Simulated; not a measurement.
# Run report: C2H8GeO, molecular dynamics (part 1 of 2)

- system: C2H8GeO, SMILES [CH3][GeH2][CH2]O
- method: RKS r2SCAN/6-31G*

The geometry comes from this level: PBE0-D4/def2-TZVP.

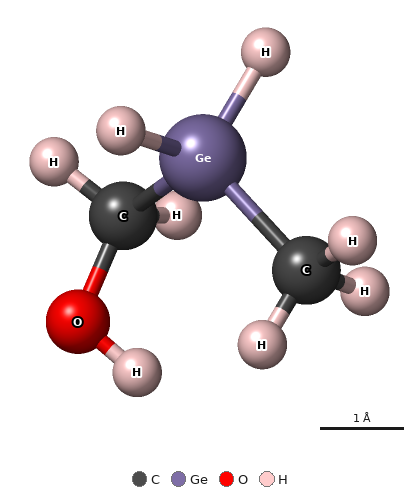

The starting structure (ball-and-stick view, seen at a tilt). Sticks mark near contacts.

Input file:
```yaml
crystal:
  periodic: [false, false, false]
  atoms:
    - {symbol: C, position_ang: [-1.156650, -1.096395, 0.523890]}
    - {symbol: Ge, position_ang: [-0.336180, 0.678514, 0.610163]}
    - {symbol: C, position_ang: [1.283823, 0.678714, -0.526509]}
    - {symbol: O, position_ang: [1.034351, 0.175781, -1.828628]}
    - {symbol: H, position_ang: [-1.453608, -1.329435, -0.500412]}
    - {symbol: H, position_ang: [-2.049184, -1.134621, 1.149254]}
    - {symbol: H, position_ang: [-0.460646, -1.861157, 0.873408]}
    - {symbol: H, position_ang: [-1.335731, 1.734797, 0.100847]}
    - {symbol: H, position_ang: [0.047015, 1.014595, 2.067622]}
    - {symbol: H, position_ang: [1.634364, 1.704456, -0.653476]}
    - {symbol: H, position_ang: [2.090346, 0.126234, -0.026567]}
    - {symbol: H, position_ang: [0.778802, -0.746681, -1.755494]}
basis:
  gaussian: {orbitals: "6-31G*"}
hamiltonian: {xc: {name: r2SCAN}}
md: {timestep: 0.5 fs, n_steps: 20, ensemble: nve, temperature: 1000, initial_velocities: maxwell_boltzmann, seed: 702}
```

Machine: 4 threads of Arm Neoverse V2, 23 GiB of memory available, shared host.

Launch command:
```bash
dft run in.yaml --threads 4 --pin off --events-out ev --progress --plain --max-ram 10444MiB
```

Output:
```
Functional definition: r2SCAN
  name "r2SCAN"
  cite "Furness, Kaplan, Ning, Perdew & Sun, J. Phys. Chem. Lett. 11, 8208 (2020) doi:10.1021/acs.jpclett.0c02405"
  cite "Furness, Kaplan, Ning, Perdew & Sun, J. Phys. Chem. Lett. 11, 9248 (2020) doi:10.1021/acs.jpclett.0c03077"
  parent r2scan
  parameter k0 = 0.174
  parameter k1 = 0.065
  parameter a1 = 4.9479
  exchange = r2scan_x(k0 = k0, k1 = k1, a1 = a1)
  correlation = r2scan_c
1192 factors; their error is unknown
mean field evaluation 1: about -60750.3154 eV, gradient 6.3e1 eV
mean field evaluation 2: about -60739.9690 eV, gradient 9.2e1 eV
mean field evaluation 4: about -60758.4671 eV, gradient 4.6e0 eV
mean field evaluation 8: about -60758.5195 eV, gradient 9.4e-2 eV
mean field evaluation 16: about -60758.4684 eV, gradient 7.3e-5 eV
mean field -60758.46837714 eV, -2232.8325292910 hartree, gradient 1.1e-5 eV, S^2 0.000000; 0 other end points of the search recorded, 0 dependent functions left out
the calculation of the forces begins
reference -60758.46838715 eV, -2232.8325296586 hartree; 30, 30 occupied and 66, 66 virtual orbitals, 1192 factors
md step     0: t =     0.00 fs  T =  1000.0 K  F+E_penalty+E_count = -60758.46837714 eV  E_kin = 1.292600 eV  conserved = -60757.17577715 eV  (27 SCF iters)
these checks for a lower state are left out or cut short: starts, cluster_reference, orbital_swaps, neighbouring_geometries, increment
1192 factors; their error is unknown
mean field -60758.43248564 eV, -2232.8312103027 hartree, gradient 1.9e-5 eV, S^2 0.000000; 0 other end points of the search recorded, 0 dependent functions left out
[... from here on the field's lines of each further geometry are left out, up to the last ...]
md step     1: t =     0.50 fs  T =   973.3 K  F+E_penalty+E_count = -60758.43248564 eV  E_kin = 1.258129 eV  conserved = -60757.17435684 eV  (28 SCF iters)
md step     2: t =     1.00 fs  T =   883.9 K  F+E_penalty+E_count = -60758.31436330 eV  E_kin = 1.142537 eV  conserved = -60757.17182679 eV  (28 SCF iters)
md step     3: t =     1.50 fs  T =   759.8 K  F+E_penalty+E_count = -60758.15124417 eV  E_kin = 0.982078 eV  conserved = -60757.16916577 eV  (28 SCF iters)
md step     4: t =     2.00 fs  T =   631.8 K  F+E_penalty+E_count = -60757.98371305 eV  E_kin = 0.816636 eV  conserved = -60757.16707692 eV  (29 SCF iters)
md step     5: t =     2.50 fs  T =   524.7 K  F+E_penalty+E_count = -60757.84417702 eV  E_kin = 0.678203 eV  conserved = -60757.16597379 eV  (28 SCF iters)
md step     6: t =     3.00 fs  T =   451.9 K  F+E_penalty+E_count = -60757.75006742 eV  E_kin = 0.584159 eV  conserved = -60757.16590799 eV  (28 SCF iters)
md step     7: t =     3.50 fs  T =   414.7 K  F+E_penalty+E_count = -60757.70268285 eV  E_kin = 0.536049 eV  conserved = -60757.16663343 eV  (29 SCF iters)
md step     8: t =     4.00 fs  T =   404.5 K  F+E_penalty+E_count = -60757.69069072 eV  E_kin = 0.522864 eV  conserved = -60757.16782708 eV  (28 SCF iters)
md step     9: t =     4.50 fs  T =   406.9 K  F+E_penalty+E_count = -60757.69520743 eV  E_kin = 0.525975 eV  conserved = -60757.16923274 eV  (28 SCF iters)
md step    10: t =     5.00 fs  T =   405.3 K  F+E_penalty+E_count = -60757.69444646 eV  E_kin = 0.523903 eV  conserved = -60757.17054374 eV  (29 SCF iters)
md step    11: t =     5.50 fs  T =   385.5 K  F+E_penalty+E_count = -60757.66946385 eV  E_kin = 0.498325 eV  conserved = -60757.17113861 eV  (28 SCF iters)
md step    12: t =     6.00 fs  T =   343.5 K  F+E_penalty+E_count = -60757.61417655 eV  E_kin = 0.444029 eV  conserved = -60757.17014784 eV  (28 SCF iters)
md step    13: t =     6.50 fs  T =   294.0 K  F+E_penalty+E_count = -60757.54743035 eV  E_kin = 0.380017 eV  conserved = -60757.16741362 eV  (28 SCF iters)
md step    14: t =     7.00 fs  T =   269.2 K  F+E_penalty+E_count = -60757.51272028 eV  E_kin = 0.348007 eV  conserved = -60757.16471371 eV  (28 SCF iters)
md step    15: t =     7.50 fs  T =   298.6 K  F+E_penalty+E_count = -60757.55067173 eV  E_kin = 0.386026 eV  conserved = -60757.16464560 eV  (28 SCF iters)
md step    16: t =     8.00 fs  T =   382.9 K  F+E_penalty+E_count = -60757.66236716 eV  E_kin = 0.494981 eV  conserved = -60757.16738601 eV  (28 SCF iters)
md step    17: t =     8.50 fs  T =   492.2 K  F+E_penalty+E_count = -60757.80674589 eV  E_kin = 0.636202 eV  conserved = -60757.17054349 eV  (28 SCF iters)
md step    18: t =     9.00 fs  T =   589.4 K  F+E_penalty+E_count = -60757.93410666 eV  E_kin = 0.761804 eV  conserved = -60757.17230232 eV  (28 SCF iters)
md step    19: t =     9.50 fs  T =   650.9 K  F+E_penalty+E_count = -60758.01403100 eV  E_kin = 0.841380 eV  conserved = -60757.17265127 eV  (28 SCF iters)
the calculation of the forces begins
reference -60758.03823269 eV, -2232.8167217738 hartree; 30, 30 occupied and 66, 66 virtual orbitals, 1192 factors
1192 factors; their error is unknown
mean field evaluation 192: about -60758.0382 eV, gradient 1.6e-3 eV
mean field -60758.03822285 eV, -2232.8167214123 hartree, gradient 2.0e-5 eV, S^2 0.000000; 1 other end points of the search recorded, 0 dependent functions left out
the calculation of the forces begins
reference -60758.03823269 eV, -2232.8167217738 hartree; 30, 30 occupied and 66, 66 virtual orbitals, 1192 factors
md step    20: t =    10.00 fs  T =   669.9 K  F+E_penalty+E_count = -60758.03822285 eV  E_kin = 0.865971 eV  conserved = -60757.17225160 eV  (27 SCF iters)
```

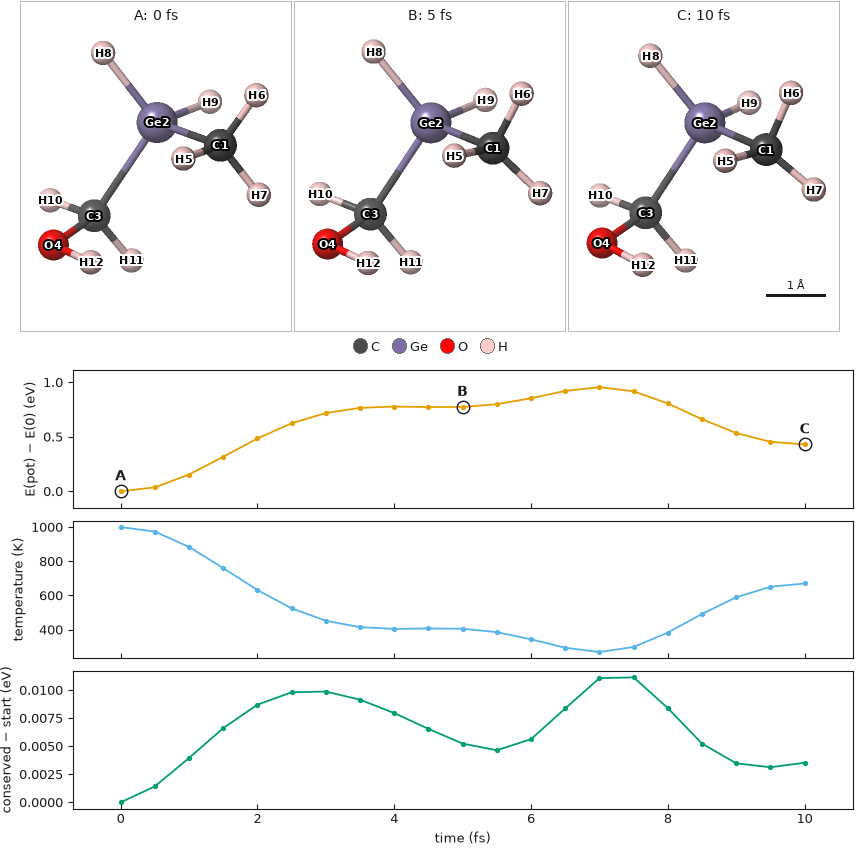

Frames of the molecular dynamics (ball-and-stick, seen at a tilt) above the curves, on which the letters mark them. The trajectory kept here has 21 frames over 10 fs. The temperature starts at 1000 K, ranges from 269 to 1000 K and averages 435 K over the second half. The potential energy ends 0.430 eV above its first value. The conserved quantity stays within 0.011 eV. After an unweighted best fit of the last frame on the first, the root-mean-square displacement is 0.12 Å.

```
Total energy: -60758.03823269 eV, -2232.8167217738 hartree
Atom 0 at    -1.069683    -1.085064     0.494481 Å, force    -2.300179     0.629438    -0.194239 eV/Å
Atom 1 at    -0.331050     0.679791     0.606261 Å, force     0.097718    -0.094002     0.575126 eV/Å
Atom 2 at     1.213831     0.644909    -0.482859 Å, force     1.669327    -0.261336    -0.491051 eV/Å
Atom 3 at     1.006495     0.182912    -1.810046 Å, force    -0.705603    -2.303583    -0.203549 eV/Å
Atom 4 at    -1.361610    -1.235538    -0.552689 Å, force     0.311860    -0.242059    -0.080666 eV/Å
Atom 5 at    -2.052251    -0.963822     0.981954 Å, force     0.026046    -0.290667     0.072708 eV/Å
Atom 6 at    -0.641772    -1.965403     0.920119 Å, force     0.875817    -0.487772     0.287851 eV/Å
Atom 7 at    -1.283414     1.729828     0.082568 Å, force    -0.528938     0.184103    -0.217532 eV/Å
Atom 8 at     0.122818     1.138957     1.983800 Å, force    -0.011193    -0.033213     0.513407 eV/Å
Atom 9 at     1.516015     1.679381    -0.643156 Å, force     0.691198     0.087272     0.367449 eV/Å
Atom 10 at     2.008245    -0.006094     0.004577 Å, force    -0.371856     1.066717    -0.216615 eV/Å
Atom 11 at     0.813544    -0.806528    -1.705419 Å, force     0.245804     1.745103    -0.412890 eV/Å
Dipole moment:    -0.066356    -0.310381     0.222307 e Å
```

Trajectory as extended XYZ (Å, eV, eV/Å), 21 frames, from step=0 to step=20:
```
12
Properties=species:S:1:pos:R:3:forces:R:3 step=0 time_fs=0.0 energy=-60758.46838 temperature=1000.0
C    -1.1566   -1.0964    0.5239    0.0347   0.0723   0.0034
Ge   -0.3362    0.6785    0.6102    0.0158   0.0086  -0.0111
C     1.2838    0.6787   -0.5265   -0.0688  -0.0379   0.2031
O     1.0344    0.1758   -1.8286    0.0550   0.4374  -0.4429
H    -1.4536   -1.3294   -0.5004   -0.0375  -0.0235  -0.1353
H    -2.0492   -1.1346    1.1493   -0.1106  -0.0001   0.0776
H    -0.4606   -1.8612    0.8734    0.0935  -0.0953   0.0477
H    -1.3357    1.7348    0.1008   -0.0313   0.0307  -0.0174
H     0.0470    1.0146    2.0676   -0.0085   0.0157   0.0724
H     1.6344    1.7045   -0.6535    0.0196   0.1025  -0.0540
H     2.0903    0.1262   -0.0266    0.1418  -0.0934   0.0958
H     0.7788   -0.7467   -1.7555   -0.1038  -0.4171   0.1608
12
Properties=species:S:1:pos:R:3:forces:R:3 step=1 time_fs=0.5 energy=-60758.43249 temperature=973.3
C    -1.1511   -1.0948    0.5219    0.3097  -0.2010   0.1568
Ge   -0.3359    0.6783    0.6095    0.0452   0.2526   0.4036
C     1.2813    0.6758   -0.5224   -0.5578   0.3882  -0.2310
O     1.0342    0.1786   -1.8269   -0.4235  -1.0260  -0.4327
H    -1.4585   -1.3199   -0.4971    0.0226  -0.0830  -0.2906
H    -2.0470   -1.1249    1.1311   -0.2907  -0.0034   0.2745
H    -0.4653   -1.8802    0.8849   -0.1376   0.2248  -0.1336
H    -1.3387    1.7447    0.0955    0.0646  -0.0997   0.0459
H     0.0620    1.0306    2.0932   -0.1481  -0.1027  -0.3726
H     1.6109    1.7075   -0.6707    0.1526   0.0074   0.1234
H     2.0627    0.1116   -0.0411    0.7122  -0.2660   0.4558
H     0.7750   -0.7732   -1.7461    0.2507   0.9088   0.0006
12
Properties=species:S:1:pos:R:3:forces:R:3 step=2 time_fs=1.0 energy=-60758.31436 temperature=883.9
C    -1.1456   -1.0933    0.5199    0.5216  -0.4628   0.2973
Ge   -0.3357    0.6781    0.6089    0.0630   0.4775   0.7522
C     1.2787    0.6729   -0.5183   -1.0301   0.8445  -0.6628
O     1.0340    0.1812   -1.8252   -0.7946  -2.1434  -0.4301
H    -1.4633   -1.3106   -0.4945    0.0864  -0.1371  -0.4216
H    -2.0456   -1.1152    1.1136   -0.4435  -0.0049   0.4488
H    -0.4703   -1.8987    0.8961   -0.3358   0.5233  -0.3045
H    -1.3416    1.7544    0.0904    0.1524  -0.2219   0.1043
H     0.0766    1.0464    2.1179   -0.2696  -0.2083  -0.7456
H     1.5879    1.7106   -0.6876    0.2833  -0.1022   0.3020
H     2.0368    0.0963   -0.0546    1.2659  -0.4576   0.8034
H     0.7719   -0.7976   -1.7367    0.5009   1.8931  -0.1433
12
Properties=species:S:1:pos:R:3:forces:R:3 step=3 time_fs=1.5 energy=-60758.15124 temperature=759.8
C    -1.1399   -1.0918    0.5179    0.6361  -0.6959   0.4171
Ge   -0.3355    0.6779    0.6083    0.0708   0.6784   1.0387
C     1.2758    0.6702   -0.5144   -1.4139   1.2641  -1.0458
O     1.0337    0.1835   -1.8237   -1.0660  -2.9306  -0.4349
H    -1.4679   -1.3017   -0.4929    0.1554  -0.1829  -0.5161
H    -2.0452   -1.1055    1.0972   -0.5487  -0.0051   0.5856
H    -0.4760   -1.9159    0.9065   -0.4882   0.7810  -0.4548
H    -1.3440    1.7635    0.0854    0.2294  -0.3326   0.1563
H     0.0905    1.0617    2.1409   -0.3721  -0.2999  -1.0488
H     1.5655    1.7134   -0.7038    0.4122  -0.2136   0.4766
H     2.0139    0.0799   -0.0662    1.7284  -0.6160   1.0934
H     0.7699   -0.8174   -1.7277    0.6568   2.5532  -0.2671
12
Properties=species:S:1:pos:R:3:forces:R:3 step=4 time_fs=2.0 energy=-60757.98371 temperature=631.8
C    -1.1341   -1.0905    0.5161    0.6310  -0.8884   0.5109
Ge   -0.3352    0.6777    0.6077    0.0711   0.8529   1.2709
C     1.2727    0.6677   -0.5107   -1.6384   1.5703  -1.3336
O     1.0332    0.1854   -1.8221   -1.2544  -3.4400  -0.4450
H    -1.4721   -1.2932   -0.4926    0.2307  -0.2185  -0.5654
H    -2.0461   -1.0958    1.0822   -0.5903  -0.0049   0.6745
H    -0.4830   -1.9313    0.9158   -0.5892   0.9856  -0.5776
H    -1.3460    1.7718    0.0809    0.2933  -0.4295   0.2008
H     0.1036    1.0763    2.1613   -0.4565  -0.3778  -1.2887
H     1.5441    1.7157   -0.7189    0.5390  -0.3132   0.6415
H     1.9952    0.0621   -0.0751    2.0266  -0.6792   1.2827
H     0.7695   -0.8311   -1.7193    0.7370   2.9429  -0.3710
12
Properties=species:S:1:pos:R:3:forces:R:3 step=5 time_fs=2.5 energy=-60757.84418 temperature=524.7
C    -1.1282   -1.0894    0.5143    0.4983  -1.0316   0.5753
Ge   -0.3350    0.6776    0.6072    0.0667   0.9997   1.4579
C     1.2692    0.6656   -0.5073   -1.6590   1.7012  -1.4968
O     1.0325    0.1868   -1.8207   -1.3735  -3.7188  -0.4582
H    -1.4758   -1.2851   -0.4935    0.3121  -0.2434  -0.5659
H    -2.0484   -1.0861    1.0688   -0.5604  -0.0059   0.7109
H    -0.4913   -1.9443    0.9238   -0.6377   1.1300  -0.6684
H    -1.3472    1.7791    0.0768    0.3431  -0.5109   0.2371
H     0.1155    1.0899    2.1786   -0.5242  -0.4429  -1.4734
H     1.5240    1.7172   -0.7324    0.6621  -0.3898   0.7912
H     1.9813    0.0426   -0.0810    2.1153  -0.5978   1.3459
H     0.7709   -0.8378   -1.7118    0.7573   3.1102  -0.4556
12
Properties=species:S:1:pos:R:3:forces:R:3 step=6 time_fs=3.0 energy=-60757.75007 temperature=451.9
C    -1.1221   -1.0885    0.5127    0.2437  -1.1184   0.6072
Ge   -0.3347    0.6774    0.6067    0.0602   1.1181   1.6081
C     1.2654    0.6638   -0.5041   -1.4772   1.6344  -1.5349
O     1.0316    0.1876   -1.8193   -1.4312  -3.7925  -0.4732
H    -1.4787   -1.2777   -0.4959    0.3979  -0.2579  -0.5197
H    -2.0521   -1.0765    1.0571   -0.4616  -0.0097   0.6974
H    -0.5012   -1.9546    0.9302   -0.6350   1.2101  -0.7246
H    -1.3476    1.7852    0.0733    0.3781  -0.5760   0.2649
H     0.1263    1.1025    2.1925   -0.5772  -0.4964  -1.6109
H     1.5055    1.7179   -0.7440    0.7796  -0.4351   0.9208
H     1.9725    0.0217   -0.0836    1.9952  -0.3580   1.2852
H     0.7741   -0.8370   -1.7054    0.7275   3.0813  -0.5203
```

Time and hardware: the run behind this (12 atoms in its input) took 37 s of wall time on 4 threads of Arm Neoverse V2. The machine was shared with other jobs. The program was a development build.
